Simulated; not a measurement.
**AlGeH₂ (doublet): wave-function methods side by side at a displaced geometry (v2), cc-pVDZ**

Aim: climb from Hartree-Fock through coupled cluster and multireference methods for AlGeH₂ (doublet) at one geometry and basis, and see what each rung misses.

Computed with an electronic-structure code, Gaussian basis. Level: cc-pVDZ, core rule «outside noble gas», up to 19 orbitals frozen.

To be run: UHF; CCSD(T) on ROHF; CCSD(T) on UHF; BCCD(T) on ROHF; CISD as a restricted active space (open shells left free, so some higher excitations enter); CCSDT(Q) on ROHF; CCSDT(Q) on UHF; CASSCF and MRCISD+Q, 9 electrons in 10 orbitals; CASSCF and NEVPT2, 9 electrons in 10 orbitals.

28 further runs of the same task are left out: 2 for a known fault of the program, 15 that didn't finish, 11 set aside as unsound or not needed. Runs told in other sessions of the task aren't counted.

### Step 1. What is computed

The geometry is a PBE0/def2-TZVP stationary point (not a proven minimum) with its atoms shifted at random (size 0.100 Å). No spin-orbit coupling is included. The filled d shell of Ge may be among the frozen orbitals whatever the setting's name suggests.

4 atoms, charge 0, spin multiplicity 2.

Atoms are counted from 1 here; the program's logs count them from 0.

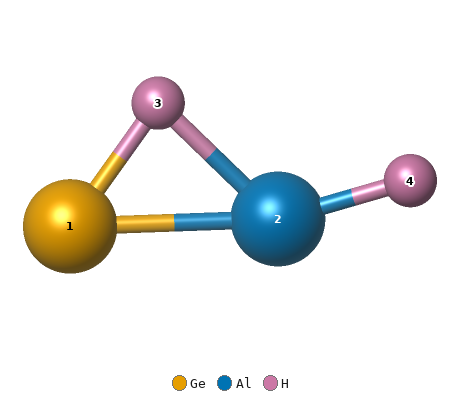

The structure; germanium amber, aluminium blue, hydrogen pink; atoms are numbered from 1 in the order of the file.

In the tables R marks a restricted open-shell determinant and U an unrestricted one; 'valence' is the active space of 9 electrons in 10 orbitals; energies count from the table's Hartree-Fock row.

### Step 2. UHF

The input, in.yaml:

```yaml
crystal:
  periodic: [false, false, false]
  atoms:
    - {symbol: Ge, position_ang: [0.044695, 0.002120, 0.669703]}
    - {symbol: Al, position_ang: [-0.120179, -0.066320, -1.668682]}
    - {symbol: H, position_ang: [-0.043559, 1.329345, -0.403455]}
    - {symbol: H, position_ang: [0.039550, 0.293191, -3.191605]}
basis:
  gaussian: {orbitals: cc-pVDZ}
magnetization: {spin_polarized: true, initial_magnetization: 1}
hamiltonian: {xc: hf}
output: {orbitals: {seedname: orbitals}}
```

Run with:

```
> dft run in.yaml --threads 1 --pin off --events-out ev --progress --plain --max-ram 2393MiB
```

Standard output:

```text
Functional definition: HF
  name "HF"
  cite "Fock, Z. Phys. 61, 126 (1930) doi:10.1007/BF01340294"
  parent pbe
  exchange = exact_x
  correlation = 0
596 factors; integrals over basis functions are off by at most 1.2e-3 eV
mean field evaluation 1: about -63085.1440 eV, gradient 6.0e0 eV
mean field evaluation 2: about -63085.1479 eV, gradient 6.1e0 eV
mean field evaluation 4: about -63085.7259 eV, gradient 6.3e-1 eV
mean field evaluation 8: about -63085.7362 eV, gradient 1.1e-2 eV
mean field evaluation 16: about -63085.6782 eV, gradient 4.9e-1 eV
mean field evaluation 32: about -63085.5894 eV, gradient 1.0e0 eV
mean field evaluation 64: about -63085.6815 eV, gradient 6.3e-1 eV
mean field -63085.73618819 eV, -2318.3580438682 hartree, gradient 4.0e-5 eV, S^2 0.763368; 0 other end points of the search recorded, 0 dependent functions left out
reference -63085.73618819 eV, -2318.3580438682 hartree; 24, 23 occupied and 31, 32 virtual orbitals, 596 factors
Total energy: -63085.73618819 eV, -2318.3580438682 hartree
```

Wall time 2 s (1 thread of Arm Neoverse V1, shared host).

From the report: ⟨S²⟩ of the determinant 0.763 (pure doublet: 0.75).

### Step 3. CCSD(T) on ROHF

in.yaml: that of step 2 with these lines changed.

```diff
@@ -9,4 +9,4 @@
   gaussian: {orbitals: cc-pVDZ}
-magnetization: {spin_polarized: true, initial_magnetization: 1}
-hamiltonian: {xc: hf}
-output: {orbitals: {seedname: orbitals}}
+magnetization: {spin_polarized: false, initial_magnetization: 1}
+correlation: {method: ccsd_t, electrons: outside_noble_gas}
+output: {forces: true}
```

The command is unchanged.

Standard output (excerpt; [...] marks lines left out):

```text
Functional definition: HF
  name "HF"
  cite "Fock, Z. Phys. 61, 126 (1930) doi:10.1007/BF01340294"
  parent pbe
[...]
596 factors; integrals over basis functions are off by at most 1.2e-3 eV
[...]
mean field -63085.66436740 eV, -2318.3554045028 hartree, gradient 2.6e-6 eV, S^2 0.750000; 2 other end points of the search recorded, 0 dependent functions left out
[...]
determinant -63085.66436740 eV, -2318.3554045028 hartree, with singles and doubles -63090.32474858 eV, -2318.5266703523 hartree
determinant -63083.96758839 eV, -2318.2930490242 hartree, with singles and doubles -63088.84130707 eV, -2318.4721548825 hartree
determinant -63083.04674594 eV, -2318.2592086883 hartree, with singles and doubles -63087.65386761 eV, -2318.4285172868 hartree
19 core orbitals not correlated: weight in the atoms' cores, before any rotation towards them, 1.000 or more for the frozen orbitals, at most 0.000 for the correlated occupied ones
reference -63085.66436740 eV, -2318.3554045028 hartree; 5, 4 occupied and 31, 32 virtual orbitals, 596 factors
second order -3.74921355 eV of doubles, -0.03967197 eV of singles
cycle   1  -4.66047148 eV  change   -9.0e-5 eV  update   1.0e-3
[...]
cycle  12  -4.66061426 eV  change    2.8e-7 eV  update   2.8e-7
perturbative correction -0.18228053 eV, -0.0066986858 hartree
[...]
Total energy: -63090.50726219 eV, -2318.5333776035 hartree
Atom 0 at     0.044695     0.002120     0.669703 Å, force     0.007039    -0.166866     0.808786 eV/Å
Atom 1 at    -0.120179    -0.066320    -1.668682 Å, force    -0.012447    -0.325012    -0.331032 eV/Å
Atom 2 at    -0.043559     1.329345    -0.403455 Å, force     0.021751     0.313953    -0.142391 eV/Å
Atom 3 at     0.039550     0.293191    -3.191605 Å, force    -0.016343     0.177926    -0.335363 eV/Å
Dipole moment:    -0.039615    -0.047189    -0.247452 e Å
```

It took 6.5 s on 1 thread of Arm Neoverse V1, shared host.

From the report: correlation -4.8429 eV; T1 0.024; largest double amplitude 0.06.

### Step 4. CCSD(T) on UHF

in.yaml: that of step 3 with these lines changed.

```diff
@@ -9,3 +9,3 @@
   gaussian: {orbitals: cc-pVDZ}
-magnetization: {spin_polarized: false, initial_magnetization: 1}
+magnetization: {spin_polarized: true, initial_magnetization: 1}
 correlation: {method: ccsd_t, electrons: outside_noble_gas}
```

The command is unchanged.

Standard output (excerpt; [...] marks lines left out):

```text
Functional definition: HF
  name "HF"
  cite "Fock, Z. Phys. 61, 126 (1930) doi:10.1007/BF01340294"
  parent pbe
[...]
596 factors; integrals over basis functions are off by at most 1.2e-3 eV
[...]
mean field -63085.73618819 eV, -2318.3580438682 hartree, gradient 1.4e-6 eV, S^2 0.763368; 4 other end points of the search recorded, 0 dependent functions left out
19 core orbitals not correlated: weight in the atoms' cores, before any rotation towards them, 1.000 or more for the frozen orbitals, at most 0.000 for the correlated occupied ones
reference -63085.73618819 eV, -2318.3580438682 hartree; 5, 4 occupied and 31, 32 virtual orbitals, 596 factors
second order -3.70124899 eV of doubles, -0.00000000 eV of singles
cycle   1  -4.31755992 eV  change   -6.2e-1 eV  update   7.8e-2
[...]
cycle  18  -4.59268566 eV  change    2.2e-7 eV  update   2.4e-7
perturbative correction -0.17921700 eV, -0.0065861033 hartree
[...]
Total energy: -63090.50809085 eV, -2318.5334080565 hartree
Atom 0 at     0.044695     0.002120     0.669703 Å, force     0.007171    -0.167078     0.806116 eV/Å
Atom 1 at    -0.120179    -0.066320    -1.668682 Å, force    -0.012782    -0.324825    -0.328926 eV/Å
Atom 2 at    -0.043559     1.329345    -0.403455 Å, force     0.021611     0.314342    -0.141876 eV/Å
Atom 3 at     0.039550     0.293191    -3.191605 Å, force    -0.016000     0.177561    -0.335314 eV/Å
Dipole moment:    -0.039577    -0.047312    -0.247878 e Å
```

It took 7.5 s on 1 thread of Arm Neoverse V1, shared host.

From the report: ⟨S²⟩ of the determinant 0.763 (pure doublet: 0.75); correlation -4.7719 eV; T1 0.024; largest double amplitude 0.06.

### Step 5. BCCD(T) on ROHF

in.yaml: that of step 4 with these lines changed.

```diff
@@ -9,4 +9,3 @@
   gaussian: {orbitals: cc-pVDZ}
-magnetization: {spin_polarized: true, initial_magnetization: 1}
-correlation: {method: ccsd_t, electrons: outside_noble_gas}
-output: {forces: true}
+magnetization: {spin_polarized: false, initial_magnetization: 1}
+correlation: {method: bccd_t, electrons: outside_noble_gas}
```

The command is unchanged.

Standard output (excerpt; [...] marks lines left out):

```text
Functional definition: HF
  name "HF"
  cite "Fock, Z. Phys. 61, 126 (1930) doi:10.1007/BF01340294"
  parent pbe
[...]
596 factors; integrals over basis functions are off by at most 1.2e-3 eV
[...]
mean field -63085.66436740 eV, -2318.3554045028 hartree, gradient 2.6e-6 eV, S^2 0.750000; 2 other end points of the search recorded, 0 dependent functions left out
[...]
determinant -63085.66436740 eV, -2318.3554045028 hartree, with singles and doubles -63090.32474858 eV, -2318.5266703523 hartree
determinant -63083.96758839 eV, -2318.2930490242 hartree, with singles and doubles -63088.84130707 eV, -2318.4721548825 hartree
determinant -63083.04674594 eV, -2318.2592086883 hartree, with singles and doubles -63087.65386761 eV, -2318.4285172868 hartree
19 core orbitals not correlated: weight in the atoms' cores, before any rotation towards them, 1.000 or more for the frozen orbitals, at most 0.000 for the correlated occupied ones
reference -63085.66436740 eV, -2318.3554045028 hartree; 5, 4 occupied and 31, 32 virtual orbitals, 596 factors
second order -3.74921355 eV of doubles, -0.03967197 eV of singles
cycle   1  -4.65466939 eV  change    5.7e-3 eV  update   8.4e-3
[...]
cycle  11  -4.65264897 eV  change   -6.9e-7 eV  update   8.1e-6
perturbative correction -0.18975117 eV, -0.0069732268 hartree
Total energy: -63090.50676754 eV, -2318.5333594256 hartree
```

Run time: 4 s. Hardware: 1 thread of Arm Neoverse V1, shared host.

From the report: correlation -4.8424 eV; largest double amplitude 0.07.

### Step 6. CISD as a restricted active space (open shells left free, so some higher excitations enter)

in.yaml: that of step 5 with these lines changed.

```diff
@@ -10,2 +10,2 @@
 magnetization: {spin_polarized: false, initial_magnetization: 1}
-correlation: {method: bccd_t, electrons: outside_noble_gas}
+correlation: {active_space: {ras: {orbitals: [4, 1, 31], electrons: 9, max_holes: 2, max_particles: 2}, fixed_orbitals: true}}
```

The command is unchanged.

Standard output:

```text
Functional definition: HF
  name "HF"
  cite "Fock, Z. Phys. 61, 126 (1930) doi:10.1007/BF01340294"
  parent pbe
  exchange = exact_x
  correlation = 0
596 factors; integrals over basis functions are off by at most 1.2e-3 eV
mean field evaluation 1: about -63085.1441 eV, gradient 7.9e0 eV
mean field evaluation 2: about -63085.1478 eV, gradient 7.9e0 eV
mean field evaluation 4: about -63085.6578 eV, gradient 7.3e-1 eV
mean field evaluation 8: about -63085.6644 eV, gradient 2.1e-3 eV
mean field -63085.66436740 eV, -2318.3554045028 hartree, gradient 2.6e-6 eV, S^2 0.750000; 0 other end points of the search recorded, 0 dependent functions left out
reference -63085.66436740 eV, -2318.3554045028 hartree; 24, 23 occupied and 31, 32 virtual orbitals, 596 factors
state -63089.97576970 eV, -2318.5138456149 hartree
Total energy: -63089.97576970 eV, -2318.5138456149 hartree
```

Run time: 1.8 s. Hardware: 1 thread of Arm Neoverse V1, shared host.

From the report: 40,956 determinants.

### Step 7. CCSDT(Q) on ROHF

in.yaml: that of step 6 with these lines changed.

```diff
@@ -10,2 +10,2 @@
 magnetization: {spin_polarized: false, initial_magnetization: 1}
-correlation: {active_space: {ras: {orbitals: [4, 1, 31], electrons: 9, max_holes: 2, max_particles: 2}, fixed_orbitals: true}}
+correlation: {method: ccsdt_q, electrons: outside_noble_gas}
```

The command is unchanged.

Standard output (excerpt; [...] marks lines left out):

```text
Functional definition: HF
  name "HF"
  cite "Fock, Z. Phys. 61, 126 (1930) doi:10.1007/BF01340294"
  parent pbe
[...]
1068 factors; integrals over basis functions are off by at most 2.6e-7 eV
[...]
mean field -63085.66443742 eV, -2318.3554070758 hartree, gradient 2.5e-6 eV, S^2 0.750000; 2 other end points of the search recorded, 0 dependent functions left out
[...]
determinant -63085.66443742 eV, -2318.3554070758 hartree, with singles and doubles -63090.32482287 eV, -2318.5266730824 hartree
determinant -63083.96766528 eV, -2318.2930518499 hartree, with singles and doubles -63088.84138544 eV, -2318.4721577622 hartree
determinant -63083.04681341 eV, -2318.2592111679 hartree, with singles and doubles -63087.65394293 eV, -2318.4285200549 hartree
19 core orbitals not correlated: weight in the atoms' cores, before any rotation towards them, 1.000 or more for the frozen orbitals, at most 0.000 for the correlated occupied ones
reference -63085.66443742 eV, -2318.3554070758 hartree; 5, 4 occupied and 31, 32 virtual orbitals, 1068 factors
second order -3.74924957 eV of doubles, -0.03967188 eV of singles
cycle   1  -4.40054443 eV  change   -6.1e-1 eV  update   8.8e-2
[...]
cycle  20  -4.88050364 eV  change   -4.5e-7 eV  update   8.4e-7
perturbative correction -0.01155759 eV, -0.0004247335 hartree
Total energy: -63090.55649865 eV, -2318.5351870102 hartree
```

Run time: 27 s. Hardware: 1 thread of Arm Neoverse V1, shared host; peak memory 0.29 GiB.

From the report: correlation -4.8921 eV; T1 0.025; largest double amplitude 0.07.

### Step 8. CCSDT(Q) on UHF

in.yaml: that of step 7 with these lines changed.

```diff
@@ -9,3 +9,3 @@
   gaussian: {orbitals: cc-pVDZ}
-magnetization: {spin_polarized: false, initial_magnetization: 1}
+magnetization: {spin_polarized: true, initial_magnetization: 1}
 correlation: {method: ccsdt_q, electrons: outside_noble_gas}
```

Same command.

Standard output (excerpt; [...] marks lines left out):

```text
Functional definition: HF
  name "HF"
  cite "Fock, Z. Phys. 61, 126 (1930) doi:10.1007/BF01340294"
  parent pbe
[...]
1068 factors; integrals over basis functions are off by at most 2.6e-7 eV
[...]
mean field -63085.73625828 eV, -2318.3580464439 hartree, gradient 1.5e-6 eV, S^2 0.763368; 4 other end points of the search recorded, 0 dependent functions left out
19 core orbitals not correlated: weight in the atoms' cores, before any rotation towards them, 1.000 or more for the frozen orbitals, at most 0.000 for the correlated occupied ones
reference -63085.73625828 eV, -2318.3580464439 hartree; 5, 4 occupied and 31, 32 virtual orbitals, 1068 factors
second order -3.70128496 eV of doubles, -0.00000000 eV of singles
cycle   1  -4.31756589 eV  change   -6.2e-1 eV  update   8.9e-2
[...]
cycle  20  -4.81025438 eV  change   -4.9e-7 eV  update   1.0e-6
perturbative correction -0.01212296 eV, -0.0004455104 hartree
Total energy: -63090.55863561 eV, -2318.5352655421 hartree
```

Run time: 27 s. Hardware: 1 thread of Arm Neoverse V1, shared host; peak memory 0.26 GiB.

From the report: ⟨S²⟩ of the determinant 0.763 (pure doublet: 0.75); correlation -4.8224 eV; T1 0.026; largest double amplitude 0.07.

### Step 9. CASSCF and MRCISD+Q, 9 electrons in 10 orbitals

in.yaml: that of step 8 with these lines changed.

```diff
@@ -9,3 +9,3 @@
   gaussian: {orbitals: cc-pVDZ}
-magnetization: {spin_polarized: true, initial_magnetization: 1}
-correlation: {method: ccsdt_q, electrons: outside_noble_gas}
+magnetization: {spin_polarized: false, initial_magnetization: 1}
+correlation: {method: fic_mrcisd_q, electrons: outside_noble_gas, active_space: {window: {electrons: 9, orbitals: 10}, shells: [{species: Al, l: s, shell: 3}, {species: Al, l: p, shell: 3}, {species: Ge, l: s, shell: 4}, {species: Ge, l: p, shell: 4}, {species: H, l: s, shell: 1}]}}
```

Launched as before.

Standard output (excerpt; [...] marks lines left out):

```text
Functional definition: HF
  name "HF"
  cite "Fock, Z. Phys. 61, 126 (1930) doi:10.1007/BF01340294"
  parent pbe
[...]
1068 factors; integrals over basis functions are off by at most 2.6e-7 eV
[...]
mean field -63085.66443742 eV, -2318.3554070758 hartree, gradient 2.5e-6 eV, S^2 0.750000; 0 other end points of the search recorded, 0 dependent functions left out
reference -63085.66443742 eV, -2318.3554070758 hartree; 24, 23 occupied and 31, 32 virtual orbitals, 1068 factors
state -63087.81508489 eV, -2318.4344419128 hartree
contracted CI cycle   1: correlation 0.00000000 eV, 0.0000000000 hartree, residual 1.10e1 eV
contracted CI cycle   2: correlation -2.44599934 eV, -0.0898888178 hartree, residual 2.42e0 eV
contracted CI cycle   3: correlation -2.56293370 eV, -0.0941860763 hartree, residual 5.60e-1 eV
contracted CI cycle   4: correlation -2.56914803 eV, -0.0944144486 hartree, residual 1.50e-1 eV
contracted CI cycle   5: correlation -2.56956541 eV, -0.0944297869 hartree, residual 3.74e-2 eV
contracted CI cycle   6: correlation -2.56959161 eV, -0.0944307500 hartree, residual 9.93e-3 eV
contracted CI cycle   7: correlation -2.56959350 eV, -0.0944308195 hartree, residual 2.73e-3 eV
contracted CI cycle   8: correlation -2.56959365 eV, -0.0944308249 hartree, residual 7.41e-4 eV
state -63087.81508489 eV, -2318.4344419128 hartree; corrected -63090.55356594 eV, -2318.5350792352 hartree
Total energy: -63090.55356594 eV, -2318.5350792352 hartree
Checks for a lower state left out: starts, orbital_swaps
```

It took 18 s on 1 thread of Arm Neoverse V1, shared host; peak memory 0.82 GiB.

From the report: 52,920 determinants; active occupations 1.98, 1.97, 1.95, 1.92, 0.99, 0.06, 0.04, 0.03, 0.03, 0.02.

### Step 10. CASSCF and NEVPT2, 9 electrons in 10 orbitals

The input, in.yaml:

```yaml
crystal:
  periodic: [false, false, false]
  atoms:
    - {symbol: Ge, position_ang: [0.044695, 0.002120, 0.669703]}
    - {symbol: Al, position_ang: [-0.120179, -0.066320, -1.668682]}
    - {symbol: H, position_ang: [-0.043559, 1.329345, -0.403455]}
    - {symbol: H, position_ang: [0.039550, 0.293191, -3.191605]}
basis:
  gaussian: {orbitals: cc-pVDZ}
magnetization: {spin_polarized: false, initial_magnetization: 1}
correlation: {method: sc_nevpt2, electrons: outside_noble_gas, active_space: {window: {electrons: 9, orbitals: 10}, shells: [{species: Al, l: s, shell: 3}, {species: Al, l: p, shell: 3}, {species: Ge, l: s, shell: 4}, {species: Ge, l: p, shell: 4}, {species: H, l: s, shell: 1}]}}
```

Launched as before.

Standard output:

```text
Functional definition: HF
  name "HF"
  cite "Fock, Z. Phys. 61, 126 (1930) doi:10.1007/BF01340294"
  parent pbe
  exchange = exact_x
  correlation = 0
1068 factors; integrals over basis functions are off by at most 2.6e-7 eV
mean field evaluation 1: about -63085.1443 eV, gradient 7.9e0 eV
mean field evaluation 2: about -63085.1479 eV, gradient 7.9e0 eV
mean field evaluation 4: about -63085.6577 eV, gradient 7.3e-1 eV
mean field evaluation 8: about -63085.6644 eV, gradient 2.0e-3 eV
mean field -63085.66443742 eV, -2318.3554070758 hartree, gradient 2.5e-6 eV, S^2 0.750000; 0 other end points of the search recorded, 0 dependent functions left out
reference -63085.66443742 eV, -2318.3554070758 hartree; 24, 23 occupied and 31, 32 virtual orbitals, 1068 factors
state -63087.81508489 eV, -2318.4344419128 hartree
state -63087.81508489 eV, -2318.4344419128 hartree; corrected -63089.82227636 eV, -2318.5082048389 hartree
Total energy: -63089.82227636 eV, -2318.5082048389 hartree
Checks for a lower state left out: starts, orbital_swaps
```

Wall time 11 s (1 thread of Arm Neoverse V1, shared host).

From the report: 52,920 determinants; active occupations 1.98, 1.97, 1.95, 1.92, 0.99, 0.06, 0.04, 0.03, 0.03, 0.02.

### Step 11. Natural occupations

Natural occupations of the CASSCF valence state about the gap (report; correlated orbitals 1 to 10): 1.983, 1.975, 1.950, 1.925, 0.991, 0.063, 0.037, 0.034, 0.028, 0.015. The count of effectively unpaired electrons, Σ n²(2 − n)², is 1.06; a single determinant of this spin has 1.

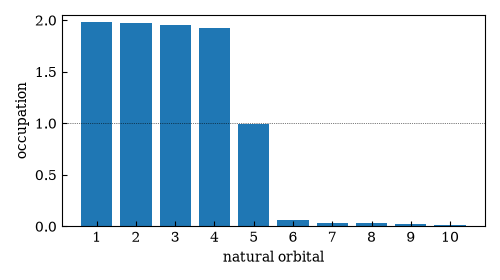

Natural occupations of the CASSCF valence state.

### Step 12. Misses and costs

The yardstick is UCCSDT(Q), where the cluster series has nearly closed. Rows without a time are mean-field rows or come out of runs for another level: lower rungs of the coupled-cluster runs, CASSCF and MRCISD of the multireference runs, or the Hartree-Fock search. The times of RCCSD(T), UCCSD(T) include forces.

Differences are taken before rounding.

```csv
method,energy from the lowest ROHF (kcal/mol),from UCCSDT(Q) (kcal/mol),time
ROHF,0.00,+112.86,
UHF,-1.66,+111.21,
RMP2,-87.37,+25.49,
UMP2,-87.01,+25.86,
CISD,-99.42,+13.44,1.8 s
RCCSD,-107.48,+5.39,
UCCSD,-107.57,+5.30,
RCCSD(T),-111.68,+1.18,6.5 s
UCCSD(T),-111.70,+1.17,7.5 s
BCCD(T),-111.67,+1.20,4 s
RCCSDT,-112.55,+0.32,
UCCSDT,-112.58,+0.28,
RCCSDT(Q),-112.82,+0.05,27 s
UCCSDT(Q),-112.86,0,27 s
CASSCF valence,-49.60,+63.27,
NEVPT2 valence,-95.88,+16.98,11 s
MRCISD valence,-108.85,+4.01,
MRCISD+Q valence,-112.75,+0.12,18 s
```

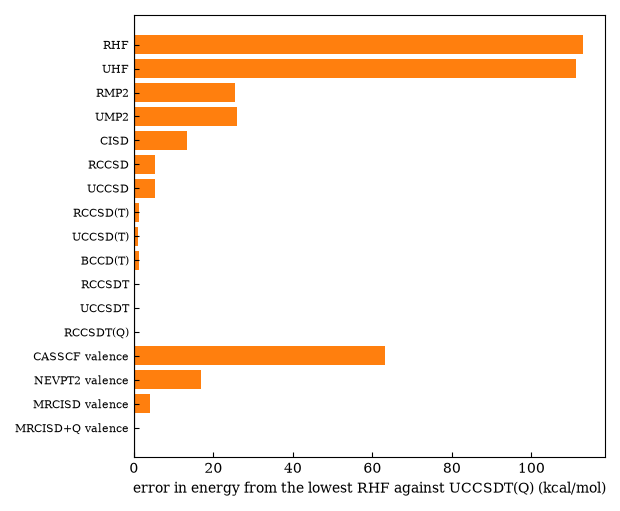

Error of each method against UCCSDT(Q).

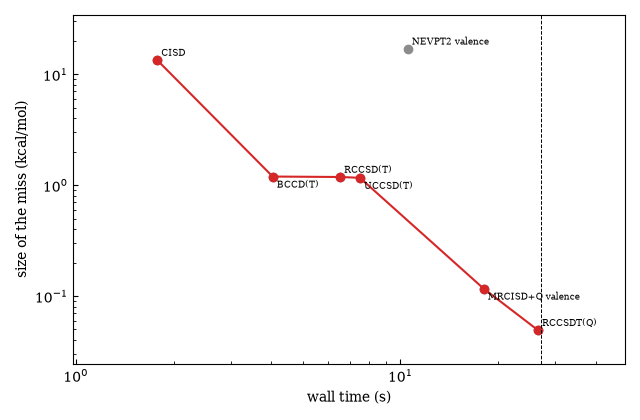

Miss against cost. Red marks the levels that no quicker level drawn beats (of those quicker than the yardstick), and the dashed line is the time of UCCSDT(Q). Times are from a shared host.

### Step 13. Results

| quantity | value |
| --- | --- |
| UCCSDT(Q) from the ROHF energy | -4.8943 eV |
| RMP2 from UCCSDT(Q) | +25.49 kcal/mol |
| UMP2 from UCCSDT(Q) | +25.86 kcal/mol |
| RCCSD from UCCSDT(Q) | +5.39 kcal/mol |
| RCCSD(T) from UCCSDT(Q) | +1.18 kcal/mol |
| UCCSD(T) from UCCSDT(Q) | +1.17 kcal/mol |
| RCCSDT(Q) from UCCSDT(Q) | +0.05 kcal/mol |
| NEVPT2 valence from UCCSDT(Q) | +16.98 kcal/mol |
| MRCISD+Q valence from UCCSDT(Q) | +0.12 kcal/mol |
| levels within 1 kcal/mol (43 meV) | RCCSDT, UCCSDT, RCCSDT(Q), MRCISD+Q valence |
| T1 diagnostic | 0.024 |
| effectively unpaired electrons | 1.06 |

**Reading.** RCCSD(T) lands +1.18 kcal/mol from the yardstick (1.0 % of the correlation energy). One determinant dominates. Of the multireference levels listed MRCISD+Q valence comes nearest in total energy (+0.12 kcal/mol), which doesn't show that its space is the better one. These misses are within one basis, not against nature; the frozen cores of restricted and unrestricted runs differ, which can shift their rows.

With open shells the CI space here admits some higher excitations, so it is larger than plain CISD.

RCCSDT(Q) reaches 0.05 kcal/mol from the reference in 27 s, where UCCSDT(Q) took 27 s; the quickest level in the cost chart, CISD, takes 1.8 s and misses by 13.44 kcal/mol.
